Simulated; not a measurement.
# CaAl2SiO6 (C2): the host for defect calculations, part 3 of 3

Aim: the runs on the perfect crystal CaAl2SiO6 (C2) that a defect calculation needs first.

Plane-wave PAW DFT, PBEsol; single point of the host's primitive cell on a dense mesh; PAW set soft_1 (the session's first sound run).

So far: Starting point; Primitive cell on a dense mesh; Self-consistent run; Defect free supercell relaxed from its symmetric sites.

## 5. Defect free supercell relaxed from displaced atoms

This step: plane-wave PAW DFT, PBEsol; relaxation of the defect-free supercell from random displacements, a test of the host's stability; PAW set soft_1.

The input, pristine.rattled/input.yaml:

```yaml
crystal:
  lattice:
    - [-1.4568410419, 8.6226629668, 5.072811741]
    - [8.1683536812, 0.0, 5.0865348778]
    - [9.6251947232, 8.6226629668, 0.0137231368]
  atoms:
    - { symbol: Ca, position: [0.3440800727, 0.6559199273, 0.3440800727] }
    - { symbol: Ca, position: [0.3440800727, 0.6559199273, 0.8440800727] }
    - { symbol: Ca, position: [0.8440800727, 0.1559199273, 0.3440800727] }
    - { symbol: Ca, position: [0.8440800727, 0.1559199273, 0.8440800727] }
    - { symbol: Ca, position: [0.405961471, 0.094038529, 0.405961471] }
    - { symbol: Ca, position: [0.405961471, 0.094038529, 0.905961471] }
    - { symbol: Ca, position: [0.905961471, 0.594038529, 0.405961471] }
    - { symbol: Ca, position: [0.905961471, 0.594038529, 0.905961471] }
    - { symbol: Al, position: [0.2887516827, 0.6736288073, 0.1114630884] }
    - { symbol: Al, position: [0.2887516827, 0.6736288073, 0.6114630884] }
    - { symbol: Al, position: [0.7887516827, 0.1736288073, 0.1114630884] }
    - { symbol: Al, position: [0.7887516827, 0.1736288073, 0.6114630884] }
    - { symbol: Al, position: [0.1114630884, 0.9261564215, 0.2887516827] }
    - { symbol: Al, position: [0.1114630884, 0.9261564215, 0.7887516827] }
    - { symbol: Al, position: [0.6114630884, 0.4261564215, 0.2887516827] }
    - { symbol: Al, position: [0.6114630884, 0.4261564215, 0.7887516827] }
    - { symbol: Al, position: [0.0443881882, 0.9556118118, 0.0443881882] }
    - { symbol: Al, position: [0.0443881882, 0.9556118118, 0.5443881882] }
    - { symbol: Al, position: [0.5443881882, 0.4556118118, 0.0443881882] }
    - { symbol: Al, position: [0.5443881882, 0.4556118118, 0.5443881882] }
    - { symbol: Al, position: [0.2050984466, 0.2949015534, 0.2050984466] }
    - { symbol: Al, position: [0.2050984466, 0.2949015534, 0.7050984466] }
    - { symbol: Al, position: [0.7050984466, 0.7949015534, 0.2050984466] }
    - { symbol: Al, position: [0.7050984466, 0.7949015534, 0.7050984466] }
    - { symbol: Si, position: [0.4599589922, 0.0730122933, 0.1362963257] }
    - { symbol: Si, position: [0.4599589922, 0.0730122933, 0.6362963257] }
    - { symbol: Si, position: [0.9599589922, 0.5730122933, 0.1362963257] }
    - { symbol: Si, position: [0.9599589922, 0.5730122933, 0.6362963257] }
    - { symbol: Si, position: [0.1362963257, 0.3307323888, 0.4599589922] }
    - { symbol: Si, position: [0.1362963257, 0.3307323888, 0.9599589922] }
    - { symbol: Si, position: [0.6362963257, 0.8307323888, 0.4599589922] }
    - { symbol: Si, position: [0.6362963257, 0.8307323888, 0.9599589922] }
    - { symbol: O, position: [0.3422574727, 0.5211107183, 0.0742250028] }
    - { symbol: O, position: [0.3422574727, 0.5211107183, 0.5742250028] }
    - { symbol: O, position: [0.8422574727, 0.0211107183, 0.0742250028] }
    - { symbol: O, position: [0.8422574727, 0.0211107183, 0.5742250028] }
    - { symbol: O, position: [0.2156302387, 0.8593990436, 0.0126315867] }
    - { symbol: O, position: [0.2156302387, 0.8593990436, 0.5126315867] }
    - { symbol: O, position: [0.7156302387, 0.3593990436, 0.0126315867] }
    - { symbol: O, position: [0.7156302387, 0.3593990436, 0.5126315867] }
    - { symbol: O, position: [0.1753253178, 0.5485496223, 0.3095435598] }
    - { symbol: O, position: [0.1753253178, 0.5485496223, 0.8095435598] }
    - { symbol: O, position: [0.6753253178, 0.0485496223, 0.3095435598] }
    - { symbol: O, position: [0.6753253178, 0.0485496223, 0.8095435598] }
    - { symbol: O, position: [0.0742250028, 0.0624068063, 0.3422574727] }
    - { symbol: O, position: [0.0742250028, 0.0624068063, 0.8422574727] }
    - { symbol: O, position: [0.5742250028, 0.5624068063, 0.3422574727] }
    - { symbol: O, position: [0.5742250028, 0.5624068063, 0.8422574727] }
    - { symbol: O, position: [0.0126315867, 0.912339131, 0.2156302387] }
    - { symbol: O, position: [0.0126315867, 0.912339131, 0.7156302387] }
    - { symbol: O, position: [0.5126315867, 0.412339131, 0.2156302387] }
    - { symbol: O, position: [0.5126315867, 0.412339131, 0.7156302387] }
    - { symbol: O, position: [0.3095435598, 0.9665815001, 0.1753253178] }
    - { symbol: O, position: [0.3095435598, 0.9665815001, 0.6753253178] }
    - { symbol: O, position: [0.8095435598, 0.4665815001, 0.1753253178] }
    - { symbol: O, position: [0.8095435598, 0.4665815001, 0.6753253178] }
    - { symbol: O, position: [0.4062696164, 0.2112439977, 0.1760809497] }
    - { symbol: O, position: [0.4062696164, 0.2112439977, 0.6760809497] }
    - { symbol: O, position: [0.9062696164, 0.7112439977, 0.1760809497] }
    - { symbol: O, position: [0.9062696164, 0.7112439977, 0.6760809497] }
    - { symbol: O, position: [0.0352419702, 0.4085929395, 0.2305128474] }
    - { symbol: O, position: [0.0352419702, 0.4085929395, 0.7305128474] }
    - { symbol: O, position: [0.5352419702, 0.9085929395, 0.2305128474] }
    - { symbol: O, position: [0.5352419702, 0.9085929395, 0.7305128474] }
    - { symbol: O, position: [0.0727859213, 0.6915509471, 0.4534977492] }
    - { symbol: O, position: [0.0727859213, 0.6915509471, 0.9534977492] }
    - { symbol: O, position: [0.5727859213, 0.1915509471, 0.4534977492] }
    - { symbol: O, position: [0.5727859213, 0.1915509471, 0.9534977492] }
    - { symbol: O, position: [0.1760809497, 0.2064054362, 0.4062696164] }
    - { symbol: O, position: [0.1760809497, 0.2064054362, 0.9062696164] }
    - { symbol: O, position: [0.6760809497, 0.7064054362, 0.4062696164] }
    - { symbol: O, position: [0.6760809497, 0.7064054362, 0.9062696164] }
    - { symbol: O, position: [0.2305128474, 0.325652243, 0.0352419702] }
    - { symbol: O, position: [0.2305128474, 0.325652243, 0.5352419702] }
    - { symbol: O, position: [0.7305128474, 0.825652243, 0.0352419702] }
    - { symbol: O, position: [0.7305128474, 0.825652243, 0.5352419702] }
    - { symbol: O, position: [0.4534977492, 0.7821653824, 0.0727859213] }
    - { symbol: O, position: [0.4534977492, 0.7821653824, 0.5727859213] }
    - { symbol: O, position: [0.9534977492, 0.2821653824, 0.0727859213] }
    - { symbol: O, position: [0.9534977492, 0.2821653824, 0.5727859213] }
basis:
  ecutwfc: 420
  xc_grid: 2
hamiltonian:
  xc: pbesol
  pseudopotentials: { kind: paw, paw: { folder: soft_1 }, xc_functional: pbe }
kpoints:
  mp_grid: { grid: [1, 1, 1], shift: [0.25, 0.25, 0.25] }
scf:
  occupations: { method: fermi_dirac, width: 0.01 }
  max_iter: 80
output:
  forces: true
relax:
  f_tol: 0.01
  max_steps: 120
  random_displacement: { amplitude: 0.08, seed: 7755 }
checkpoint:
  write: "../pristine.rattled.run"
  compress: false
  write_wavefunctions: false
  write_every: 100000
```

The run is started by

```bash
> dft run input.yaml --threads 4 --pin off --max-ram 7536MiB --backend cpu --events-out ev --progress --plain --runs-dir out
```

Numbers of over 12 decimals in the logs are rounded to 6 here.

Output:

```text
[...]
Crystal: 80 atoms, lattice volume = 842.379 Å³
Basis set: ecut = 420 eV, 16435 PW (Γ), exchange–correlation on 144×144×180 points (8 copies of the dense FFT grid, shifted against one another)
Bands: 304, of which v1, the nominal top of the filled ones, is band 224 counted from 1 (223 counted from 0)
Symmetry: 1 space group operations
k-points: 1
[...]
SCF iter   1: F=—  HF=-54791.024236 eV  |F-HF|=—  |Δ(HF+E_count)|=         —  Δρ=9.34e-2  dr2=1.07e2  ethr=3.10e-3  ⟨swp⟩=7.0  Hψ=1449  notcnv=0  defer=55
[...]
SCF iter   9: F=-54754.091751 eV  HF=-54754.091751 eV  |F-HF|=5.80e-7  |Δ(HF+E_count)|=   1.48e-5  Δρ=1.84e-5  dr2=2.23e-6  ethr=5.58e-10  ⟨swp⟩=3.0  Hψ=1130  notcnv=0
SCF 1 converged in 9 iterations: F = -54754.091751 eV  dr2 = 2.23e-6
[...]
relax step   1: F+E_penalty+E_count = -54754.09175111 eV  Δ(F+E_penalty+E_count) = +0.000e0 eV  max|allowed force component| = 4.416e0 eV/Å  Δτ_max = 0.0000 Å  (9 SCF iters, dr2 threshold 2.50e-6 eV, accepted)
[... the SCF cycles and remarks between the steps are left out from here to the last step ...]
relax step   2: F+E_penalty+E_count = -54757.48154706 eV  Δ(F+E_penalty+E_count) = -3.390e0 eV  max|allowed force component| = 3.002e0 eV/Å  Δτ_max = 0.1196 Å  (6 SCF iters, dr2 threshold 1.00e-4 eV, accepted)
relax step   3: F+E_penalty+E_count = -54759.14423914 eV  Δ(F+E_penalty+E_count) = -1.663e0 eV  max|allowed force component| = 1.326e-1 eV/Å  Δτ_max = 0.0916 Å  (6 SCF iters, dr2 threshold 1.00e-4 eV, accepted)
relax step   4: F+E_penalty+E_count = -54759.16766012 eV  Δ(F+E_penalty+E_count) = -2.342e-2 eV  max|allowed force component| = 2.242e-2 eV/Å  Δτ_max = 0.0278 Å  (7 SCF iters, dr2 threshold 1.10e-6 eV, accepted)
SCF iter   1: F=—  HF=-54759.168218 eV  |F-HF|=—  |Δ(HF+E_count)|=         —  Δρ=2.78e-4  dr2=5.97e-4  ethr=1.42e-6  ⟨swp⟩=3.0  Hψ=775  notcnv=0  defer=73
[...]
SCF iter   6: F=-54759.168100 eV  HF=-54759.168100 eV  |F-HF|=2.12e-8  |Δ(HF+E_count)|=   3.60e-8  Δρ=2.28e-6  dr2=3.25e-8  ethr=2.23e-11  ⟨swp⟩=4.0  Hψ=825  notcnv=0
SCF 5 converged in 6 iterations: F = -54759.168100 eV  dr2 = 3.25e-8
relax step   5: F+E_penalty+E_count = -54759.16810008 eV  Δ(F+E_penalty+E_count) = -4.400e-4 eV  max|allowed force component| = 3.143e-3 eV/Å  Δτ_max = 0.0039 Å  (6 SCF iters, accepted)
SCF converged after 6 iterations
Free energy (F): -54759.168100 eV
[...]
Internal energy: -54759.168100 eV  (E = F + TS)
E sigma→0 (E₀):  -54759.168100 eV
Fermi energy:    9.158033 eV
[...]
--- Forces (eV/Å), atoms counted from 1 ---
  atom   1  Ca     0.00067511     0.00083083    -0.00012443
  atom   2  Ca     0.00015061     0.00007373    -0.00006295
  atom   3  Ca    -0.00064202     0.00020689     0.00002038
  atom   4  Ca    -0.00012980    -0.00039235    -0.00074093
  atom   5  Ca    -0.00119681    -0.00059308    -0.00003530
  atom   6  Ca    -0.00122702     0.00087480     0.00034754
  atom   7  Ca     0.00105954    -0.00036815     0.00096684
  atom   8  Ca     0.00002019     0.00003267     0.00020607
  atom   9  Al     0.00071413    -0.00061254    -0.00002229
  atom  10  Al     0.00140654    -0.00271490    -0.00066838
  atom  11  Al     0.00168877    -0.00065831    -0.00005427
  atom  12  Al    -0.00015345    -0.00026448     0.00077065
  atom  13  Al    -0.00075246     0.00079226     0.00005713
  atom  14  Al     0.00012293     0.00015647    -0.00086572
  atom  15  Al     0.00073526    -0.00009111    -0.00070622
  atom  16  Al    -0.00042543     0.00174381     0.00019117
  atom  17  Al     0.00067086     0.00135166     0.00006845
  atom  18  Al    -0.00156955     0.00020060     0.00052578
  atom  19  Al    -0.00074695     0.00111176    -0.00283556
  atom  20  Al     0.00154247    -0.00087573     0.00055084
  atom  21  Al     0.00002891     0.00058906    -0.00115863
  atom  22  Al     0.00314179     0.00032046     0.00091809
  atom  23  Al     0.00053417    -0.00026138     0.00024231
  atom  24  Al    -0.00297001     0.00009488     0.00039228
  atom  25  Si     0.00007898     0.00257295     0.00030675
  atom  26  Si    -0.00099679     0.00123479    -0.00071202
  atom  27  Si    -0.00050701     0.00022848    -0.00071140
  atom  28  Si    -0.00030413     0.00057384     0.00160352
  atom  29  Si    -0.00246555    -0.00055613    -0.00030008
  atom  30  Si     0.00059589    -0.00003368     0.00013089
  atom  31  Si     0.00018187     0.00105693    -0.00109763
  atom  32  Si     0.00058142    -0.00092921     0.00164653
  atom  33  O      0.00137519    -0.00093169    -0.00005439
  atom  34  O     -0.00129749     0.00058919    -0.00009921
  atom  35  O     -0.00082858    -0.00004303    -0.00122322
  atom  36  O      0.00127026    -0.00005206    -0.00150098
  atom  37  O     -0.00154398     0.00084099    -0.00054330
  atom  38  O     -0.00048399     0.00143564    -0.00083894
  atom  39  O     -0.00132257    -0.00020599    -0.00043808
  atom  40  O     -0.00080896    -0.00084894    -0.00151141
[...]
atom  69  O      0.00211862    -0.00155650    -0.00042014
  atom  70  O      0.00126769    -0.00131655    -0.00018342
  atom  71  O      0.00041978    -0.00125445     0.00089929
  atom  72  O      0.00067207    -0.00014310     0.00028329
  atom  73  O     -0.00012148     0.00171255     0.00041755
  atom  74  O      0.00037480     0.00111184    -0.00032148
  atom  75  O      0.00012410    -0.00139876    -0.00081377
  atom  76  O      0.00050326    -0.00005013    -0.00007412
  atom  77  O      0.00027559     0.00092356     0.00035319
  atom  78  O      0.00000032     0.00030954     0.00047486
  atom  79  O     -0.00171933     0.00037315     0.00025601
  atom  80  O     -0.00083395     0.00083027    -0.00000695
  max |Σ_I F_I| component: 7.11e-5 eV/Å
--- Relaxed structure (5 steps of the walk, 5 accepted, 0 SCFs on fresh bases) ---
  F+E_penalty+E_count = -54759.16810008 eV   max|allowed force component| = 3.143e-3 eV/Å
  atoms:
    - { symbol: Ca, position: [0.343349, 0.655195, 0.344899] }
    - { symbol: Ca, position: [0.343359, 0.655180, 0.844898] }
    - { symbol: Ca, position: [0.843351, 0.155192, 0.344916] }
    - { symbol: Ca, position: [0.843352, 0.155193, 0.844915] }
    - { symbol: Ca, position: [0.405294, 0.093322, 0.406657] }
    - { symbol: Ca, position: [0.405249, 0.093310, 0.906681] }
    - { symbol: Ca, position: [0.905309, 0.593285, 0.406638] }
    - { symbol: Ca, position: [0.905304, 0.593315, 0.906634] }
    - { symbol: Al, position: [0.288037, 0.672875, 0.112259] }
    - { symbol: Al, position: [0.288071, 0.672887, 0.612245] }
    - { symbol: Al, position: [0.788045, 0.172889, 0.112257] }
    - { symbol: Al, position: [0.788043, 0.172860, 0.612288] }
    - { symbol: Al, position: [0.110736, 0.925459, 0.289484] }
    - { symbol: Al, position: [0.110766, 0.925457, 0.789469] }
    - { symbol: Al, position: [0.610773, 0.425453, 0.289486] }
    - { symbol: Al, position: [0.610752, 0.425451, 0.789482] }
    - { symbol: Al, position: [0.043683, 0.954883, 0.045124] }
    - { symbol: Al, position: [0.043721, 0.954880, 0.545112] }
    - { symbol: Al, position: [0.543723, 0.454916, 0.045111] }
    - { symbol: Al, position: [0.543703, 0.454855, 0.545148] }
    - { symbol: Al, position: [0.204391, 0.294181, 0.205861] }
    - { symbol: Al, position: [0.204382, 0.294151, 0.705857] }
    - { symbol: Al, position: [0.704360, 0.794151, 0.205895] }
    - { symbol: Al, position: [0.704366, 0.794184, 0.705881] }
    - { symbol: Si, position: [0.459248, 0.072292, 0.137027] }
    - { symbol: Si, position: [0.459269, 0.072293, 0.637026] }
    - { symbol: Si, position: [0.959264, 0.572294, 0.137018] }
    - { symbol: Si, position: [0.959260, 0.572280, 0.637017] }
    - { symbol: Si, position: [0.135602, 0.329975, 0.460751] }
    - { symbol: Si, position: [0.135584, 0.329984, 0.960740] }
    - { symbol: Si, position: [0.635604, 0.829982, 0.460746] }
    - { symbol: Si, position: [0.635585, 0.829954, 0.960776] }
    - { symbol: O, position: [0.341546, 0.520393, 0.074969] }
    - { symbol: O, position: [0.341510, 0.520378, 0.574990] }
    - { symbol: O, position: [0.841511, 0.020395, 0.074984] }
    - { symbol: O, position: [0.841536, 0.020394, 0.574978] }
    - { symbol: O, position: [0.214943, 0.858641, 0.013366] }
    - { symbol: O, position: [0.215001, 0.858666, 0.513313] }
    - { symbol: O, position: [0.714976, 0.358672, 0.013350] }
    - { symbol: O, position: [0.714980, 0.358645, 0.513372] }
    - { symbol: O, position: [0.174673, 0.547795, 0.310343] }
    - { symbol: O, position: [0.174635, 0.547798, 0.810327] }
    - { symbol: O, position: [0.674632, 0.047785, 0.310339] }
    - { symbol: O, position: [0.674646, 0.047773, 0.810367] }
    - { symbol: O, position: [0.073481, 0.061646, 0.343067] }
    - { symbol: O, position: [0.073467, 0.061630, 0.843070] }
    - { symbol: O, position: [0.573457, 0.561619, 0.343098] }
    - { symbol: O, position: [0.573486, 0.561653, 0.843051] }
    - { symbol: O, position: [0.011897, 0.911740, 0.216314] }
    - { symbol: O, position: [0.011952, 0.911741, 0.716280] }
    - { symbol: O, position: [0.511923, 0.411723, 0.216331] }
    - { symbol: O, position: [0.511879, 0.411716, 0.716347] }
    - { symbol: O, position: [0.308820, 0.965854, 0.176077] }
    - { symbol: O, position: [0.308847, 0.965828, 0.676091] }
    - { symbol: O, position: [0.808848, 0.465786, 0.176105] }
    - { symbol: O, position: [0.808834, 0.465841, 0.676066] }
    - { symbol: O, position: [0.405612, 0.210511, 0.176834] }
    - { symbol: O, position: [0.405613, 0.210498, 0.676847] }
    - { symbol: O, position: [0.905586, 0.710501, 0.176836] }
    - { symbol: O, position: [0.905629, 0.710493, 0.676833] }
    - { symbol: O, position: [0.034528, 0.407925, 0.231288] }
    - { symbol: O, position: [0.034504, 0.407863, 0.731278] }
    - { symbol: O, position: [0.534489, 0.907876, 0.231294] }
    - { symbol: O, position: [0.534507, 0.907887, 0.731302] }
    - { symbol: O, position: [0.072069, 0.690828, 0.454212] }
    - { symbol: O, position: [0.072049, 0.690823, 0.954218] }
    - { symbol: O, position: [0.572084, 0.190817, 0.454231] }
    - { symbol: O, position: [0.572081, 0.190818, 0.954234] }
    - { symbol: O, position: [0.175448, 0.205702, 0.406993] }
    - { symbol: O, position: [0.175414, 0.205684, 0.907011] }
    - { symbol: O, position: [0.675417, 0.705669, 0.407031] }
    - { symbol: O, position: [0.675417, 0.705692, 0.907011] }
    - { symbol: O, position: [0.229774, 0.324794, 0.036085] }
    - { symbol: O, position: [0.229813, 0.324752, 0.536089] }
    - { symbol: O, position: [0.729798, 0.824724, 0.036119] }
    - { symbol: O, position: [0.729809, 0.824794, 0.536081] }
    - { symbol: O, position: [0.452784, 0.781506, 0.073521] }
    - { symbol: O, position: [0.452805, 0.781496, 0.573533] }
    - { symbol: O, position: [0.952788, 0.281522, 0.073520] }
    - { symbol: O, position: [0.952803, 0.281513, 0.573519] }
```

It took 100 s on 4 threads of Arm Neoverse N1, shared host; peak memory 1.6 GiB.

The steps of the relaxation:

| step | energy less that of the first step (eV) | largest force component (eV/Å) |
| --- | --- | --- |
| 1 | 0.0000 | 4.4158 |
| 2 | -3.3898 | 3.0023 |
| 3 | -5.0525 | 0.1326 |
| 4 | -5.0759 | 0.0224 |
| 5 | -5.0763 | 0.0031 |

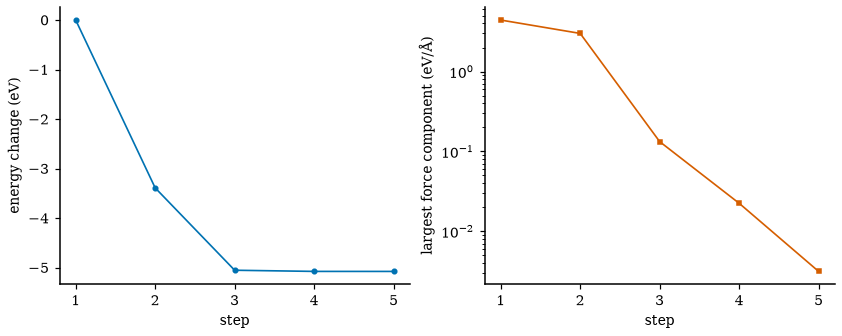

Energy and largest force along the relaxation.

The relaxation ends 63 meV an atom lower than the displaced start, with a largest force component of 0.0031 eV/Å.

## 6. What came out

```json
{
  "supercell relaxed in its symmetry less the displaced and relaxed one": "0.000 eV",
  "energy an atom at one point at (¼, ¼, ¼) less that on the dense mesh": "0.000 eV"
}
```

**Reading.** Step 5: The energy fell by 5.076 eV from the randomly displaced start; the atoms end within 0.005 Å of the sites as typed, once the mean shift is taken out. The displaced cell ends within 0.01 eV of the symmetric one relaxed in its symmetry, so no lower structure shows in this supercell. All at zero temperature.

[Logs are printed without paths, hosts, clocks, repeated set-up lines and the standing remarks that a program may print on its own settings, such as how far it seeks lower states.]

[Hosts, paths, dates, database ids (printed as entryN), source tags and the programs' standing remarks are cut or masked in the printed files.]

[Runs of the host that timed out are not shown.]

[For some hosts the program warned that the k-mesh of the response run may be too coarse for force constants and the static dielectric constant; such warnings are not always shown.]
